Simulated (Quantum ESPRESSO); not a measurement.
# CaO: infrared lines

Lime (CaO) in the cubic space group Fm3̄m; a = 4.780 Å. Zone-centre modes computed with vdW-DF-cx in Quantum ESPRESSO (a plane-wave cutoff of 612 eV and 8 × 8 × 8 k-points), at the computed lattice constants. Each line is drawn with a width of 10 cm⁻¹, chosen for the plot; the lines are those of transverse modes, and the longitudinal ones of polar modes lie higher.

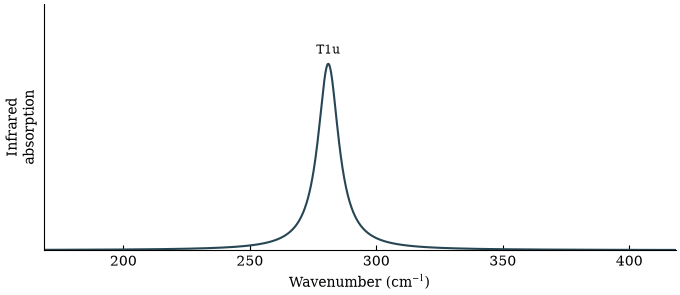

With two atoms in the primitive cell there are 3 optical modes. The two transverse ones lie at 281.0 cm⁻¹; the longitudinal one is lifted by its electric field.

Wall times in the study that this comes from, which may hold more runs than are used here (vdW-DF-cx, CaO, 2 atoms, k-mesh 8×8×8, cutoff 45 Ry), on shared hosts:

| program | run | hardware | wall time |
| --- | --- | --- | --- |
| Quantum ESPRESSO's pw.x | SCF | 4 MPI ranks of Arm Neoverse V2 | 18 s |
| Quantum ESPRESSO's ph.x | phonons by linear response | 4 MPI ranks of Arm Neoverse V2 | 61 s |
| Quantum ESPRESSO's dynmat.x | zone-centre modes, IR and Raman | 1 thread of Arm Neoverse V2 | 0.45 s |

Each time is that of one step. Some steps read the files of earlier runs, which need not all be listed here.

[This study's Quantum ESPRESSO runs used version 7.5.]
